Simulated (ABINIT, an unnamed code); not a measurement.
# BaS (Fm-3m): the gap against temperature, part 2 of 5

Wanted: the electron-phonon correction to the gap of BaS (Fm-3m).

ABINIT 10.8.3; DFT LDA, scalar-relativistic, plane waves, PseudoDojo norm-conserving pseudopotentials.

So far, gap on the k-mesh (eV): step 2 (a first look) 1.95; step 5 (bands at fixed density, cell volume -4.7 %, occupations fixed) 1.86. The relaxed cell has a = 6.285 Å (conventional setting).

**7. Phonons on a q mesh**

Linear response treats each wavevector of the 2×2×2 mesh in the unit cell; the first-order potentials are kept for the electron-phonon matrix elements.

Input file dfpt_q.abi:

```
ndtset 2

# wavevectors
qpt1 0.5 0.0 0.0
qpt2 0.5 0.5 0.0

# displacements
getwfk_filepath "gso_WFK"
getwfq_filepath "gso_WFK"
kptopt 3
nqpt 1
rfphon 1
rfatpol 1 2
rfdir 1 1 1
tolvrs 1.0d-10
prtwf 0
prtpot 1

# basis, mesh and filling
ecut 21.5
ngkpt 6 6 6
nshiftk 1
shiftk 0.0 0.0 0.0
istwfk *1
occopt 1
nband 8
nstep 100
diemac 9.0
prtebands 0
prtgsr 0
useylm 1

# cell and atoms
acell 3*1.0 Angstrom
rprim 
    -3.142673524 0.0 3.142673524
    0.0 3.142673524 3.142673524
    -3.142673524 3.142673524 0.0
ntypat 2
znucl 56 16
natom 2
typat 1 2
xred 
    0.0 0.0 0.0
    0.5 0.5 0.5
pp_dirpath "./pseudo"
pseudos "Ba.upf, S.upf"
```

Run with:

```
OMP_NUM_THREADS=1 mpirun -n 2 abinit dfpt_q.abi > dfpt_q.log
```

Numbers of over 12 decimals in the logs are rounded to 6 here.

dfpt_q.abo, the main output file:

```text
[banners, grids, parts of the stress and lines that vanish by symmetry left out]
- input  file    -> dfpt_q.abi
- output file    -> dfpt_q.abo
- root for input  files -> dfpt_qi
[...]
DATASET    1 : space group Fm -3 m (#225); Bravais cF (face-center cubic)
[...]
nfft =       46656          nkpt =         216
[...]
DATASET    2 : space group Fm -3 m (#225); Bravais cF (face-center cubic)
[...]
nfft =       46656          nkpt =         216
[...]
== DATASET  1 ==================================================================
[...]
cutoff_energies: {ecut:  21.5, pawecutdg:  -1.0, }
[...]
Perturbation : displacement of atom   1   along direction   1
[...]
-ETOT  1   5.721361     -1.034E+03 1.854E+00 1.866E+02
 ETOT  2   5.335514     -3.858E-01 1.566E-03 5.031E+01
 ETOT  3   5.325716     -9.799E-03 2.848E-05 6.906E+00
 ETOT  4   5.323201     -2.514E-03 1.961E-06 1.090E-01
 ETOT  5   5.323178     -2.286E-05 3.120E-08 1.473E-02
[...]
At SCF step   11       vres2   =  6.74E-12 < tolvrs=  1.00E-10 =>converged.
[...]
Perturbation : displacement of atom   1   along direction   2
[...]
-ETOT  1   2.658259     -9.154E+02 1.840E+00 2.685E+02
[...]
At SCF step    9       vres2   =  6.40E-11 < tolvrs=  1.00E-10 =>converged.
[...]
Perturbation : displacement of atom   2   along direction   1
[...]
-ETOT  1   10.580437872555     -5.436E+02 1.748E+00 5.063E+04
[...]
At SCF step   11       vres2   =  1.57E-12 < tolvrs=  1.00E-10 =>converged.
[...]
Perturbation : displacement of atom   2   along direction   2
[...]
-ETOT  1   4.119412     -5.062E+02 1.709E+00 3.292E+03
[...]
At SCF step   10       vres2   =  6.47E-13 < tolvrs=  1.00E-10 =>converged.
[...]
Phonon wavevector (reduced coordinates) :  0.50000  0.00000  0.00000
 Phonon energies in Hartree :
[...]
Phonon frequencies in cm-1    :
-  7.808057E+01  7.808057E+01  1.368695E+02  1.757574E+02  1.757574E+02
-  2.287148E+02
[...]
== DATASET  2 ==================================================================
[...]
cutoff_energies: {ecut:  21.5, pawecutdg:  -1.0, }
[...]
- 16.00000   6.00000  180309                  znucl, zion, pspdat
[...]
Perturbation : displacement of atom   1   along direction   1
[...]
-ETOT  1   5.677553     -9.915E+02 1.857E+00 8.422E+03
[...]
At SCF step   11       vres2   =  1.76E-12 < tolvrs=  1.00E-10 =>converged.
[...]
Perturbation : displacement of atom   2   along direction   1
[...]
-ETOT  1   5.660308     -5.332E+02 2.238E+00 1.625E+04
[...]
ETOT 10   2.313341     -2.501E-12 4.252E-13 4.994E-10
 ETOT 11   2.313341      8.527E-12 1.934E-14 1.792E-12
 At SCF step   11       vres2   =  1.79E-12 < tolvrs=  1.00E-10 =>converged.
[...]
Phonon wavevector (reduced coordinates) :  0.50000  0.50000  0.00000
 Phonon energies in Hartree :
[...]
Phonon frequencies in cm-1    :
-  6.339906E+01  6.339906E+01  1.055076E+02  1.615854E+02  1.615854E+02
-  1.802432E+02
[...]
strten1     0.0000000000E+00  0.0000000000E+00  0.0000000000E+00
           strten2     0.0000000000E+00  0.0000000000E+00  0.0000000000E+00
================================================================================
```

This step gave:

| Item | Value |
| --- | --- |
| lowest mode on the q mesh (acoustic ones at the zone centre apart) | 63.4 cm⁻¹ |

Frequencies (cm⁻¹) before the sum rule at the irreducible wavevectors but Γ, which is solved apart; negative means imaginary. Frequencies by wavevector:

| q (fractions) | star | mode 1 | mode 2 | mode 3 | mode 4 | mode 5 | mode 6 |
| --- | --- | --- | --- | --- | --- | --- | --- |
| 0.5 0 0 | 4 | 78.08 | 78.08 | 136.9 | 175.8 | 175.8 | 228.7 |
| 0.5 0.5 0 | 3 | 63.4 | 63.4 | 105.5 | 161.6 | 161.6 | 180.2 |

**8. Interpolated phonon bands**

anaddb transforms the dynamical matrices to force constants, with the dipole-dipole part treated apart, and back along the path; points of the mesh come back as solved, but for the sum rule and, in polar crystals, the LO-TO term at Γ; the rest is interpolation.

Input file anaddb.abi:

```
ddb_filepath "all_DDB"
output_file "anaddb.abo"
outdata_prefix "anaddb"
ifcflag 1
ngqpt 2 2 2
nqshft 1
q1shft 0.0 0.0 0.0
asr 1
chneut 1
dipdip 1
dipquad 0
quadquad 0
enunit 0
eivec 0
nph1l 62
qph1l 
    0.0 5.0d-06 5.0d-06 1.0
    0.0 0.05 0.05 1.0
    0.0 0.1 0.1 1.0
    0.0 0.15 0.15 1.0
    0.0 0.2 0.2 1.0
    0.0 0.25 0.25 1.0
    0.0 0.3 0.3 1.0
    0.0 0.35 0.35 1.0
    0.0 0.4 0.4 1.0
    0.0 0.45 0.45 1.0
    0.0 0.5 0.5 1.0
    0.0 0.5125 0.4875 1.0
    0.0 0.525 0.475 1.0
    0.0 0.5375 0.4625 1.0
    0.0 0.55 0.45 1.0
    0.0 0.5625 0.4375 1.0
    0.0 0.575 0.425 1.0
    0.0 0.5875 0.4125 1.0
    0.0 0.6 0.4 1.0
    0.0 0.6125 0.3875 1.0
    0.0 0.625 0.375 1.0
    -0.375 0.375 0.0 1.0
    -0.3375 0.3375 0.0 1.0
    -0.3 0.3 0.0 1.0
    -0.2625 0.2625 0.0 1.0
    -0.225 0.225 0.0 1.0
    -0.1875 0.1875 0.0 1.0
    -0.15 0.15 0.0 1.0
    -0.1125 0.1125 0.0 1.0
    -0.075 0.075 0.0 1.0
    -0.0375 0.0375 0.0 1.0
    0.0 5.0d-06 0.0 1.0
    0.0 0.05 0.0 1.0
    0.0 0.1 0.0 1.0
    0.0 0.15 0.0 1.0
    0.0 0.2 0.0 1.0
    0.0 0.25 0.0 1.0
    0.0 0.3 0.0 1.0
    0.0 0.35 0.0 1.0
    0.0 0.4 0.0 1.0
    0.0 0.45 0.0 1.0
    0.0 0.5 0.0 1.0
    -0.025 0.5 0.025 1.0
    -0.05 0.5 0.05 1.0
    -0.075 0.5 0.075 1.0
    -0.1 0.5 0.1 1.0
    -0.125 0.5 0.125 1.0
    -0.15 0.5 0.15 1.0
    -0.175 0.5 0.175 1.0
    -0.2 0.5 0.2 1.0
    -0.225 0.5 0.225 1.0
    -0.25 0.5 0.25 1.0
    -0.225 0.5 0.275 1.0
    -0.2 0.5 0.3 1.0
    -0.175 0.5 0.325 1.0
    -0.15 0.5 0.35 1.0
    -0.125 0.5 0.375 1.0
    -0.1 0.5 0.4 1.0
    -0.075 0.5 0.425 1.0
    -0.05 0.5 0.45 1.0
    -0.025 0.5 0.475 1.0
    0.0 0.5 0.5 1.0
```

Input file mrgddb.in:

```
all_DDB
merged
3
dfpt_gammao_DS2_DDB
dfpt_qo_DS1_DDB
dfpt_qo_DS2_DDB
```

Run with:

```
mrgddb < mrgddb.in > mrgddb.log
OMP_NUM_THREADS=1 anaddb anaddb.abi > anaddb.log
```

anaddb.abo, the main output file:

```text
[banners, grids, parts of the stress and lines that vanish by symmetry left out]
-outvars_anaddb: echo values of input variables ----------------------

 Flags :
[...]
Dielectric Tensor and Effective Charges
[...]
Effective charge tensors after
[...]
Phonon wavevector (reduced coordinates) :  0.00000  0.00001  0.00001
 Phonon energies in Hartree :
[...]
Phonon frequencies in cm-1    :
-  0.000000E+00  0.000000E+00  2.521809E-03  1.523385E+02  1.523385E+02
-  2.530692E+02
[...]
Phonon wavevector (reduced coordinates) :  0.00000  0.05000  0.05000
 Phonon energies in Hartree :
[...]
Phonon frequencies in cm-1    :
-  1.438335E+01  1.438335E+01  2.447544E+01  1.535541E+02  1.535541E+02
-  2.517611E+02
[...]
Phonon wavevector (reduced coordinates) :  0.00000  0.10000  0.10000
 Phonon energies in Hartree :
[...]
Phonon frequencies in cm-1    :
-  2.772866E+01  2.772866E+01  4.769661E+01  1.567800E+02  1.567800E+02
-  2.478011E+02
[...]
Phonon wavevector (reduced coordinates) :  0.00000  0.15000  0.15000
 Phonon energies in Hartree :
[...]
Phonon frequencies in cm-1    :
-  3.923696E+01  3.923696E+01  6.852752E+01  1.609322E+02  1.609322E+02
-  2.411326E+02
[...]
Phonon wavevector (reduced coordinates) :  0.00000  0.20000  0.20000
 Phonon energies in Hartree :
[...]
Phonon frequencies in cm-1    :
-  4.845201E+01  4.845201E+01  8.602662E+01  1.647022E+02  1.647022E+02
-  2.318255E+02
  Phonon wavevector (reduced coordinates) :  0.00000  0.25000  0.25000
 Phonon energies in Hartree :
[...]
Phonon frequencies in cm-1    :
-  5.523417E+01  5.523417E+01  9.944856E+01  1.670376E+02  1.670376E+02
-  2.203135E+02
  Phonon wavevector (reduced coordinates) :  0.00000  0.30000  0.30000
 Phonon energies in Hartree :
[...]
Phonon frequencies in cm-1    :
-  5.969862E+01  5.969862E+01  1.081803E+02  1.674760E+02  1.674760E+02
-  2.076817E+02
  Phonon wavevector (reduced coordinates) :  0.00000  0.35000  0.35000
 Phonon energies in Hartree :
[...]
Phonon frequencies in cm-1    :
-  6.217773E+01  6.217773E+01  1.117841E+02  1.662515E+02  1.662515E+02
-  1.958150E+02
  Phonon wavevector (reduced coordinates) :  0.00000  0.40000  0.40000
 Phonon energies in Hartree :
[...]
Phonon frequencies in cm-1    :
-  6.319771E+01  6.319771E+01  1.106636E+02  1.641758E+02  1.641758E+02
-  1.868492E+02
  Phonon wavevector (reduced coordinates) :  0.00000  0.45000  0.45000
 Phonon energies in Hartree :
[...]
Phonon frequencies in cm-1    :
-  6.340946E+01  6.340946E+01  1.072834E+02  1.623202E+02  1.623202E+02
-  1.817932E+02
  Phonon wavevector (reduced coordinates) :  0.00000  0.50000  0.50000
 Phonon energies in Hartree :
[...]
Phonon frequencies in cm-1    :
-  6.339890E+01  6.339890E+01  1.055076E+02  1.615849E+02  1.615849E+02
-  1.802428E+02
  Phonon wavevector (reduced coordinates) :  0.00000  0.51250  0.48750
 Phonon energies in Hartree :
[...]
Phonon frequencies in cm-1    :
-  6.350675E+01  6.397753E+01  1.054344E+02  1.616223E+02  1.617800E+02
-  1.802844E+02
  Phonon wavevector (reduced coordinates) :  0.00000  0.52500  0.47500
 Phonon energies in Hartree :
[...]
Phonon frequencies in cm-1    :
-  6.382522E+01  6.566743E+01  1.052154E+02  1.617335E+02  1.623616E+02
-  1.804079E+02
  Phonon wavevector (reduced coordinates) :  0.00000  0.53750  0.46250
 Phonon energies in Hartree :
[...]
Phonon frequencies in cm-1    :
-  6.433956E+01  6.834205E+01  1.048520E+02  1.619154E+02  1.633189E+02
-  1.806097E+02
[...]
-  7.808063E+01  7.808063E+01  1.368695E+02  1.757569E+02  1.757569E+02
-  2.287144E+02
  Phonon wavevector (reduced coordinates) : -0.02500  0.50000  0.02500
 Phonon energies in Hartree :
[...]
Phonon frequencies in cm-1    :
-  7.795609E+01  7.854594E+01  1.362078E+02  1.754309E+02  1.758928E+02
-  2.276393E+02
  Phonon wavevector (reduced coordinates) : -0.05000  0.50000  0.05000
 Phonon energies in Hartree :
[...]
Phonon frequencies in cm-1    :
-  7.763378E+01  7.984780E+01  1.342475E+02  1.745004E+02  1.762699E+02
-  2.244989E+02
  Phonon wavevector (reduced coordinates) : -0.07500  0.50000  0.07500
 Phonon energies in Hartree :
[...]
Phonon frequencies in cm-1    :
-  7.725860E+01  8.173448E+01  1.310634E+02  1.731037E+02  1.768082E+02
-  2.195422E+02
  Phonon wavevector (reduced coordinates) : -0.10000  0.50000  0.10000
 Phonon energies in Hartree :
[...]
Phonon frequencies in cm-1    :
-  7.704508E+01  8.387279E+01  1.267826E+02  1.714514E+02  1.774062E+02
-  2.131656E+02
  Phonon wavevector (reduced coordinates) : -0.12500  0.50000  0.12500
 Phonon energies in Hartree :
[...]
Phonon frequencies in cm-1    :
-  7.724480E+01  8.593801E+01  1.215856E+02  1.697963E+02  1.779723E+02
-  2.058884E+02
  Phonon wavevector (reduced coordinates) : -0.15000  0.50000  0.15000
 Phonon energies in Hartree :
[...]
Phonon frequencies in cm-1    :
[...]
Phonon wavevector (reduced coordinates) : -0.02500  0.50000  0.47500
 Phonon energies in Hartree :
[...]
Phonon frequencies in cm-1    :
-  6.389090E+01  6.427063E+01  1.053611E+02  1.617193E+02  1.619131E+02
-  1.803248E+02
  Phonon wavevector (reduced coordinates) :  0.00000  0.50000  0.50000
 Phonon energies in Hartree :
[...]
Phonon frequencies in cm-1    :
-  6.339890E+01  6.339890E+01  1.055076E+02  1.615849E+02  1.615849E+02
-  1.802428E+02
-
```

Numbers from this step:

```yaml
lowest_frequency_on_the_path: 0 cm⁻¹
```

Anaddb, dipole-dipole term. The phonon branches at the labelled points (cm⁻¹):

| point | branch 1 | branch 2 | branch 3 | branch 4 | branch 5 | branch 6 |
| --- | --- | --- | --- | --- | --- | --- |
| Γ | 0 | 0 | 0 | 152 | 152 | 253 |
| X | 63 | 63 | 106 | 162 | 162 | 180 |
| U | 71 | 99 | 99 | 164 | 179 | 183 |
| jump to K | 71 | 99 | 99 | 164 | 179 | 183 |
| Γ | 0 | 0 | 0 | 152 | 152 | 253 |
| L | 78 | 78 | 137 | 176 | 176 | 229 |
| W | 90 | 90 | 92 | 167 | 179 | 179 |
| X | 63 | 63 | 106 | 162 | 162 | 180 |

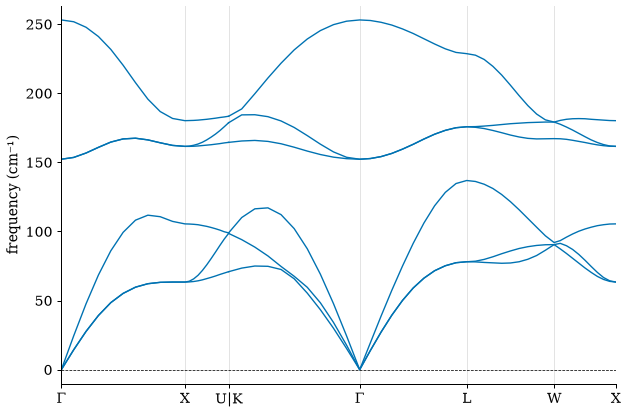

Phonon branches along the path.

All branches are real along the path.

**9. Density of states**

Sums over the zone need many more wavevectors than were solved, so the interpolation is sampled on a dense mesh.

Input file anaddb.abi:

```
ddb_filepath "all_DDB"
output_file "anaddb.abo"
outdata_prefix "anaddb"
ifcflag 1
ngqpt 2 2 2
nqshft 1
q1shft 0.0 0.0 0.0
asr 1
chneut 1
dipdip 1
dipquad 0
quadquad 0
prtdos 2
ng2qpt 12 12 12
dosdeltae 4.5563e-06
ntemper 11
temperinc 100.0
tempermin 0.0
```

Run with:

```
OMP_NUM_THREADS=1 anaddb anaddb.abi > anaddb.log
```

anaddb.abo, the main output file:

```text
-outvars_anaddb: echo values of input variables ----------------------

 Flags :
     ifcflag         1
 Miscellaneous information :
         asr         1
 Interatomic Force Constants Inputs :
      dipdip         1
     dipquad         0
    quadquad         0
      ifcana         0
      ifcout         0
 Description of grid 1 :
        brav         1
       ngqpt         2         2         2
      nqshft         1
      q1shft
                     0.00000000E+00  0.00000000E+00  0.00000000E+00
 Phonon DOS information :
   dosdeltae  4.55630000E-06
    dossmear  4.55633525E-06
 Description of grid 2 (Fourier interp. or BZ sampling):
      ng2qpt        12        12        12
      ngrids         4
      q2shft         0.00000000E+00  0.00000000E+00  0.00000000E+00

================================================================================

 read the DDB information and perform some checks

  ==== Info on the Cryst% object ====
 Real(R)+Recip(G) space primitive vectors, cartesian coordinates (Bohr,Bohr^-1):
 R(1)= -5.9387923  0.0000000  5.9387923  G(1)= -0.0841922 -0.0841922  0.0841922
 R(2)=  0.0000000  5.9387923  5.9387923  G(2)=  0.0841922  0.0841922  0.0841922
 R(3)= -5.9387923  5.9387923  0.0000000  G(3)= -0.0841922  0.0841922 -0.0841922
 Unit cell volume ucvol=  4.1891354E+02 bohr^3
 Angles (23,13,12)=  6.00000000E+01  6.00000000E+01  6.00000000E+01 degrees
 Time-reversal symmetry is present
 Reduced atomic positions [iatom, xred, symbol]:
    1)    0.0000000  0.0000000  0.0000000  Ba
    2)    0.5000000  0.5000000  0.5000000   S

 DDB file with 3 blocks has been read.

================================================================================

 Dielectric Tensor and Effective Charges

 anaddb : Zero the imaginary part of the Dynamical Matrix at Gamma,
   and impose the ASR on the effective charges

 The violation of the charge neutrality conditions
 by the effective charges is as follows :
    atom        electric field
 displacement     direction
       1               1       -0.012313        0.000000
       1               2        0.000000        0.000000
       1               3       -0.000000        0.000000
       2               1        0.000000        0.000000
       2               2       -0.012313        0.000000
       2               3       -0.000000        0.000000
       3               1       -0.000000        0.000000
       3               2        0.000000        0.000000
       3               3       -0.012313        0.000000

 Effective charge tensors after
 imposition of the charge neutrality (if requested by user),
 and eventual restriction to some part :
   atom    displacement
         1         1    2.652696E+00   -1.523943E-16    1.522798E-16
         1         2   -1.523943E-16    2.652696E+00    1.525089E-16
         1         3    1.523943E-16   -1.523943E-16    2.652696E+00
         2         1   -2.652696E+00    1.523943E-16   -1.522798E-16
         2         2    1.523943E-16   -2.652696E+00   -1.525089E-16
         2         3   -1.523943E-16    1.523943E-16   -2.652696E+00
 Now, the imaginary part of the dynamical matrix is zeroed

================================================================================

 Calculation of the interatomic forces

       Homogeneous q point set in the B.Z.
 Grid q points  :        8
  1)   0.00000000E+00  0.00000000E+00  0.00000000E+00
  2)   5.00000000E-01  0.00000000E+00  0.00000000E+00
  3)   0.00000000E+00  5.00000000E-01  0.00000000E+00
  4)   5.00000000E-01  5.00000000E-01  0.00000000E+00
  5)   0.00000000E+00  0.00000000E+00  5.00000000E-01
  6)   5.00000000E-01  0.00000000E+00  5.00000000E-01
  7)   0.00000000E+00  5.00000000E-01  5.00000000E-01
  8)   5.00000000E-01  5.00000000E-01  5.00000000E-01

 The interatomic forces have been obtained

================================================================================

 Calculation of phonon density of states

 Average speed of sound partial sums:     0.1448991561E-02 (at units)
-                                   =           3.1699 [km/s]

 Debye frequency from partial sums:     0.7548164915E-03 (Ha)
-                                 =     0.4966453932E+01 (THz)
-Debye temperature from partial sums:     0.2383521963E+03 (K)

 Average speed of sound:     0.1709909271E-02 (at units)
-                      =           3.7408 [km/s]

 Debye frequency from DOS:     0.8907351511E-03 (Ha)
-                        =     0.5860755751E+01 (THz)
-Debye temperature from DOS:     0.2812719144E+03 (K)

-
```

Read from the output:

```yaml
share_of_modes_beyond_3i_cm_minus1_on_the_dense_interpolated_mesh: 0
zero_point_energy_per_atom: 24.9 meV
heat_capacity_at_300_k: 23.98 J/(mol atoms K)
vibrational_entropy_at_300_k: 38.79 J/(mol atoms K)
```

The phonon density of states has structure finer than the step of the table below, so its rows give means over 20 cm⁻¹, whole bins alone (the curve runs from -30 to 259 cm⁻¹). Peaks (cm⁻¹: height): 76.0: 0.156, 110.0: 0.0586, 166.0: 0.229.

Tetrahedra. Phonon density of states against wavenumber; means over each step:

| wavenumber (cm⁻¹) | phonon density of states (1/cm⁻¹/cell) |
| --- | --- |
| 0 | 1.4e-5 |
| 20 | 7.5e-4 |
| 40 | 0.00463 |
| 60 | 0.0270 |
| 80 | 0.0682 |
| 100 | 0.0241 |
| 120 | 0.0242 |
| 140 | 0.00115 |
| 160 | 0.0557 |
| 180 | 0.0521 |
| 200 | 0.0166 |
| 220 | 0.0164 |
| 240 | 0.00799 |

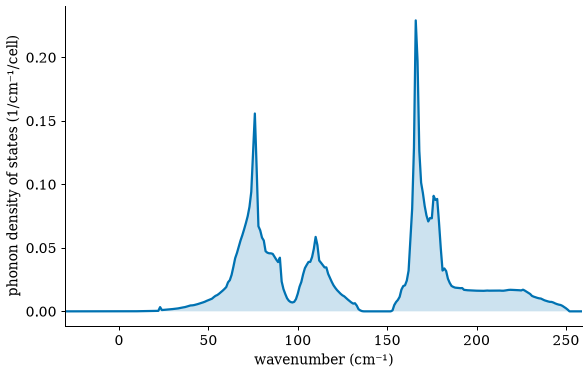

Phonon density of states against wavenumber.

Harmonic thermodynamic functions per atom, summed over the density of states scaled to three modes an atom; melting is ignored. Thermodynamic functions:

| T (K) | F_vib (meV/atom) | S (J/mol-atom/K) | C_V (J/mol-atom/K) |
| --- | --- | --- | --- |
| 0 | 24.9 | 0 | 0 |
| 50 | 24.13 | 4.989 | 9.711 |
| 100 | 18.97 | 14.77 | 18.21 |
| 200 | -4.44 | 29.27 | 22.87 |
| 300 | -40 | 38.79 | 23.98 |
| 400 | -83.98 | 45.76 | 24.39 |
| 500 | -134.3 | 51.22 | 24.59 |
| 600 | -189.8 | 55.72 | 24.7 |
| 700 | -249.6 | 59.53 | 24.76 |
| 800 | -313 | 62.84 | 24.8 |
| 900 | -379.7 | 65.76 | 24.83 |
| 1000 | -449.2 | 68.38 | 24.85 |

At 300 K the heat capacity has reached 96 % of the Dulong-Petit value.

[end of part 2 of 5]

[Host names and launcher messages were left out of these logs when they were recorded.]

[Logs are printed without paths, hosts, clocks, repeated set-up lines and the standing remarks that a program may print on its own settings, such as how far it seeks lower states.]

[Hosts, paths, dates, database ids (printed as entryN), source tags and the programs' standing remarks are cut or masked in the printed files.]
